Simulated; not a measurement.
## HgS (Cinnabar): second-harmonic generation and kin

Aim: the second-order susceptibility of HgS (Cinnabar), which has no centre of inversion.

Calculated with an electronic-structure code; DFT, PBE, plane-wave PAW, default files, scalar-relativistic, independent-particle optical response without local fields.

**1. Starting point**

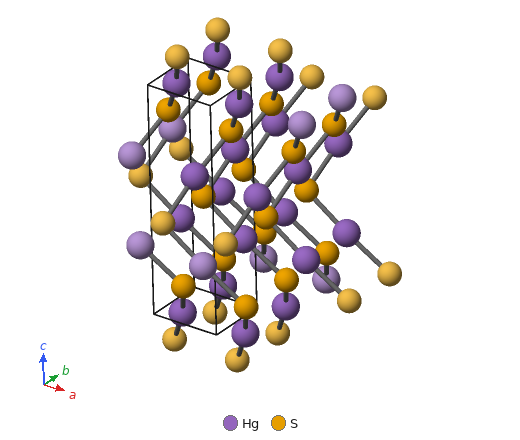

Start, viewed slightly off an axis; mercury purple, sulfur orange. 2×2×1 cells are drawn. Some periodic images of atoms are drawn too.

**2. Ground state and bands**

The self-consistent density comes first; it also tells whether there is a gap, which decides the occupations and the need for a Drude term.

This step: DFT, PBE, plane-wave PAW, default files, scalar-relativistic, ground state.

The input, input.yaml:

```yaml
crystal:
  lattice:
    - [4.145, 0.0, 0.0]
    - [-2.0725, 3.5896752987, 0.0]
    - [0.0, 0.0, 9.496]
  atoms:
    - { symbol: Hg, position: [0.2802, 0.2802, 0.0] }
    - { symbol: Hg, position: [0.0, 0.7198, 0.3333333333] }
    - { symbol: Hg, position: [0.7198, 0.0, 0.6666666667] }
    - { symbol: S, position: [0.5111, 0.5111, 0.5] }
    - { symbol: S, position: [0.0, 0.4889, 0.8333333333] }
    - { symbol: S, position: [0.4889, 0.0, 0.1666666667] }
kpoints:
  mp_grid: { grid: [6, 6, 3] }
  band_path:
    path:
      - [[0.0, 0.0, 0.0], [0.5, 0.0, 0.0], [0.33333333, 0.33333333, 0.0], [0.0, 0.0, 0.0], [0.0, 0.0, 0.5], [0.5, 0.0, 0.5], [0.33333333, 0.33333333, 0.5], [0.0, 0.0, 0.5]]
      - [[0.5, 0.0, 0.5], [0.5, 0.0, 0.0]]
      - [[0.33333333, 0.33333333, 0.0], [0.33333333, 0.33333333, 0.5]]
    npoints: 6
scf:
  occupations: { method: fermi_dirac, width: 0.05 }
  n_extra_bands: 10
hamiltonian:
  xc: pbe
  pseudopotentials: { kind: paw }
output:
  forces: true
  stress: true
  populations: true
  write_bands: true
  write_density: true
  write_potential: true
  elf: true
  volumetric_format: npy
```

Launch:

```console
$ dft run input.yaml --threads 4 --pin off --max-ram 8192MiB --backend cpu --events-out ev --progress --plain --runs-dir out
```

Numbers of over 12 decimals in the logs are rounded to 6 here.

Output:

```text
[...]
Crystal: 6 atoms, lattice volume = 141.293 Å³
Basis set: ecut = 420 eV, 2683 PW (Γ), exchange–correlation on 60×60×128 points (8 copies of the dense FFT grid, shifted against one another)
Bands: 49, of which v1, the nominal top of the filled ones, is band 39 counted from 1 (38 counted from 0)
[...]
Space group: P3221 (ITA 154), of the structure as read, at distance tolerance 5.2e-5 Å
k-points: 17 of 108 (time reversal used)
[...]
preconditioner: auto → Resta (q_TF=auto, 2.471 Å⁻¹)  ε∞=5.4  [insulator: Δε(μ)=1.414 eV  Ē_g=10.942 eV  σ=0.050 eV  W_gap=1.00  n_scr=36 (ndim 8)  ℏωp=23.0 eV  f_vac=0.026  D(μ)=0.00/eV (n_scr^D=0)  ε∞_Penn≈5.4]
[...]
SCF 1 converged in 6 iterations: F = -44147.272399 eV  dr2 = 1.71e-8
[...]
SCF converged after 6 iterations
Free energy (F): -44147.272399 eV
[...]
Fermi energy:    9.681073 eV
[...]
```

It took 4.2 s on 4 threads of Intel Xeon Platinum 8488C (Sapphire Rapids), shared host; peak memory 0.73 GiB; 16 s of CPU time.

Read-outs, printed or worked out from the files:

- free energy: -44147.2724 eV
- Fermi energy: 9.681 eV
- gap by band count: 1.415 eV
- electrons: 78
- symmetry operations: 6
- pressure: 4.203 GPa
- volume: 141.3 Å³
- gap on the path: 1.414 eV
- least direct gap on the path: 1.448 eV

There is a gap, 1.41 eV on the path. The cell is left with a pressure of 4.2 GPa and forces up to 0.34 eV/Å, as it stands unrelaxed at this level.

**3. Spectrum**

The spectrum is a sum over vertical transitions between filled and empty bands at the fixed density, so many empty bands are needed.

This step: DFT, PBE, plane-wave PAW, default files, scalar-relativistic, independent-particle optical response without local fields.

input.yaml, the sections that differ from step 2:

```yaml
kpoints:
  mp_grid: { grid: [6, 6, 3] }
scf:
  occupations: { method: fixed }
output:
  optics:
    e_range: [0, 20]
    de: 0.05
    sigma: 0.1
    nscf_kmesh: { grid: [6, 6, 3] }
    bands: { spectra_wanted_up_to: 20 }
# crystal, hamiltonian: as in step 2
```

Output:

```text
[...]
Crystal: 6 atoms, lattice volume = 141.293 Å³
Basis set: ecut = 420 eV, 2683 PW (Γ)
Bands: 47, of which v1, the nominal top of the filled ones, is band 39 counted from 1 (38 counted from 0)
Symmetry: 6 space group operations
[...]
k-points: 17 of 108 (time reversal used)
[...]
SCF iter   1: F=—  HF=-44147.271419 eV  |F-HF|=—  |Δ(HF+E_count)|=         —  Δρ=1.48e-3  dr2=2.12e-3  ethr=1.77e-3  ⟨swp⟩=5.2  Hψ=2816  notcnv=0  defer=98
[...]
SCF iter   9: F=-44147.272436 eV  HF=-44147.272436 eV  |F-HF|=1.46e-11  |Δ(HF+E_count)|=  1.46e-11  Δρ=2.67e-8  dr2=8.48e-13  ethr=1.00e-12  ⟨swp⟩=9.7  Hψ=2946  notcnv=0
SCF 1 converged in 9 iterations: F = -44147.272436 eV  dr2 = 8.48e-13
[...]
NSCF: frozen V_eff on 17 k-points
[...]
output.optics: what the bands over the 105 summed would add to eps1, eps2 and the energy-loss function is held between a lower and an upper bound (7 Lanczos steps). eps1, eps2 and their loss function (loss_summed_bands) are given on every row as the summed bands alone make them. Along an axis, on a row where the two bounds hold the loss function to about 1 % of the greater of itself and 0.5 % of |1/eps|, its cell (loss_completed) is given, with the completed eps1 and eps2 that it is formed of (a cell that is left empty reads nan in the table and null in the record). The two bounds hold it so along every axis on all 401 rows up to 20.000 eV. [rest of the remark cut]
SCF converged after 9 iterations
Free energy (F): -44147.272436 eV
[...]
Internal energy: -44147.272436 eV  (E = F + TS)
E sigma→0 (E₀):  -44147.272436 eV
Fermi energy:    8.928011 eV
[...]
--- Band table (eV; the first three rows and the last of 17) ---
  k-point 0: bands = [... 35 lower, 7.5240, 8.5759, 8.8955, 8.8955, 10.3435, 12.2858, 12.2858, 13.8294, ... 4 higher]
  k-point 1: bands = [... 35 lower, 7.6563, 8.7956, 8.8335, 8.9280, 10.7953, 11.7515, 12.0100, 13.7336, ... 4 higher]
  k-point 2: bands = [... 35 lower, 7.8140, 8.1457, 8.5320, 8.7842, 10.8527, 12.4504, 12.7853, 13.1969, ... 4 higher]
  k-point 16: bands = [... 35 lower, 6.7839, 7.1675, 7.2421, 8.3703, 11.6067, 11.9525, 12.3288, 13.9694, ... 4 higher]
```

Elapsed: 1.8 min, on 4 threads; peak memory 1.5 GiB.

Read-outs, printed or worked out from the files:

| Quantity | Value |
| --- | --- |
| electronic dielectric constant ε∞, mean over x, y and z (by symmetry where fewer were run) | 9.205 |
| absorption onset, first axis (α over 10⁴ cm⁻¹, or the direct gap if that lies higher) | 1.803 eV |
| main peak of Im epsilon, first axis | 3.968 eV |
| photocurrent from vertical transitions in a film 500 nm thick on a perfect mirror (two passes), AM1.5G, no front reflection, all carriers collected | 20.91 mA/cm² |
| least direct gap on the mesh | 1.448 eV |
| bands summed | 105 |
| spectra valid up to | 29.35 eV |
| program's estimate of the k-sum error in Im epsilon | 0.07 % |
| electrons in the f-sum | 47.45 |

The Im ε has structure finer than the step of the table below, so its rows give means over 1 eV, whole bins alone (the curve runs from 0 to 20 eV). Peaks (eV: height): E ∥ x or y 4.0: 17.3, 5.8: 9.16; E ∥ z 3.5: 18.6, 4.8: 15.3.

Table of Im ε by photon energy; means over each step:

| photon energy (eV) | E ∥ x or y | E ∥ z |
| --- | --- | --- |
| 1 | 0.00492 | 0.00294 |
| 2 | 0.466 | 0.795 |
| 3 | 7.84 | 13.6 |
| 4 | 13.7 | 14.8 |
| 5 | 8.08 | 10.7 |
| 6 | 7.65 | 5.83 |
| 7 | 4.29 | 3.83 |
| 8 | 3.31 | 3.49 |
| 9 | 3.05 | 3.20 |
| 10 | 2.57 | 2.44 |
| 11 | 2.06 | 1.93 |
| 12 | 1.80 | 1.69 |
| 13 | 1.57 | 1.33 |
| 14 | 1.07 | 0.790 |
| 15 | 1.11 | 0.863 |
| 16 | 0.961 | 1.02 |
| 17 | 0.884 | 0.923 |
| 18 | 0.769 | 0.802 |
| 19 | 0.802 | 0.800 |

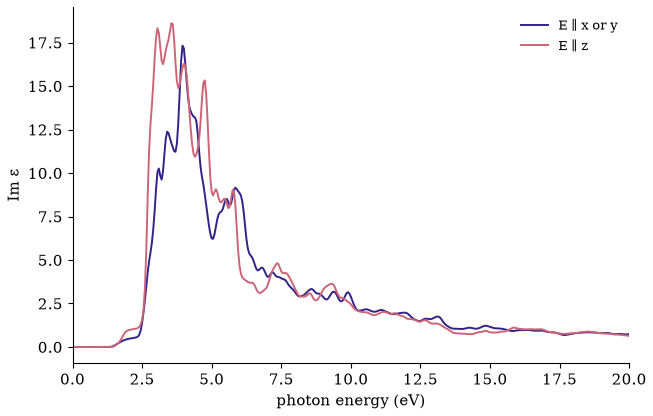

Im ε, plotted against photon energy.

**4. Second-order susceptibility**

The static χ(2) follows from first-order wave functions by the 2n+1 theorem, local fields included.

This step: DFT, PBE, plane-wave PAW, default files, scalar-relativistic, static second-order response by perturbation theory.

Edit input.yaml of step 3 so:

```diff
@@ -19,8 +19,3 @@
   pseudopotentials: { kind: paw }
-output:
-  optics:
-    e_range: [0, 20]
-    de: 0.05
-    sigma: 0.1
-    nscf_kmesh: { grid: [6, 6, 3] }
-    bands: { spectra_wanted_up_to: 20 }
+dielectric:
+  raman: true
```

Output:

```text
[...]
Crystal: 6 atoms, lattice volume = 141.293 Å³
Basis set: ecut = 420 eV, 2683 PW (Γ), exchange–correlation on 60×60×144 points (8 copies of the dense FFT grid, shifted against one another)
Bands: 47, of which v1, the nominal top of the filled ones, is band 39 counted from 1 (38 counted from 0)
[...]
k-points: 56 of 108 (irreducible under 1 space group operation, time reversal used)
[...]
SCF 1 converged in 8 iterations: F = -44147.272399 eV  dr2 = 3.02e-11
[...]
DFPT response loops at Γ: preconditioner auto → Resta (q_TF=auto, 2.471 Å⁻¹)  ε∞=6.5 (no band partly filled); β = 1.00, the filter's whole step (`scf.mixing.beta` (0.50) is not read by the response loops at its default; to damp them type it under 1.00, their step now; it binds the ground state too); Broyden in place of MSR1
[...]
Bands: 40, of which v1, the nominal top of the filled ones, is band 39 counted from 1 (38 counted from 0)
k-points: 234
[...]
SCF 1 converged in 7 iterations: F = -44147.160009 eV  dr2 = 8.60e-12
[...]
SCF converged after 8 iterations
Free energy (F): -44147.272399 eV
[...]
Fermi energy:    8.928013 eV
[...]
ε∞ (high-frequency dielectric tensor):
[...]
solved inside a basis spanned on kpoints, on 12×12×6 k-points transformed towards the longest dipole: ε∞ is read to err by 2.9e-2, Z* by 2.4e-2 e (field_mesh: kpoints solves on kpoints); Z* is corrected for what the basis lacks
[...]
```

The job ended after 22 min (4 threads; peak memory 4.8 GiB; 81 min of CPU time).

This step gave:

```
largest chi(2) component at low energy : 52.28 pm/V
```

Static second-order susceptibility; symmetry ties some of these components together. Chi2, by row:

| component | χ(2) (pm/V) | d (pm/V) |
| --- | --- | --- |
| xxx | 52.28 | 26.14 |
| xyy | -52.28 | -26.14 |

**5. Outcome**

- gap on the path: 1.41 eV
- least direct gap on the path: 1.45 eV
- electronic dielectric constant ε∞, mean over x, y and z (by symmetry where fewer were run) (independent particles): 9.21
- absorption onset, first axis (α over 10⁴ cm⁻¹, or the direct gap if that lies higher): 1.80 eV
- main peak of Im epsilon, first axis: 3.97 eV
- photocurrent from vertical transitions in a film 500 nm thick on a perfect mirror (two passes), AM1.5G, no front reflection, all carriers collected: 20.9 mA/cm²
- largest chi(2) component at low energy (second-order susceptibility): 52.3 pm/V

The largest component at low energy is 52.3 pm/V. In the base spectrum excitons and phonon-assisted transitions are missing, and so are local fields; PBE gaps are as a rule too small, which pulls the onset down and ε∞ up, while the missing spin-orbit coupling works the other way with such heavy atoms. In the base run ε includes the program's bounded estimate of what the bands above those summed add. Spin-orbit coupling is left out although heavy atoms are present. Besides steps told in other documents, this task had 1 step that ran out of time; those not told in a step above aren't shown.

[Logs are printed without paths, hosts, clocks, repeated set-up lines and the standing remarks that a program may print on its own settings, such as how far it seeks lower states.]

[Hosts, paths, dates, database ids (printed as entryN), source tags and the programs' standing remarks are cut or masked in the printed files.]
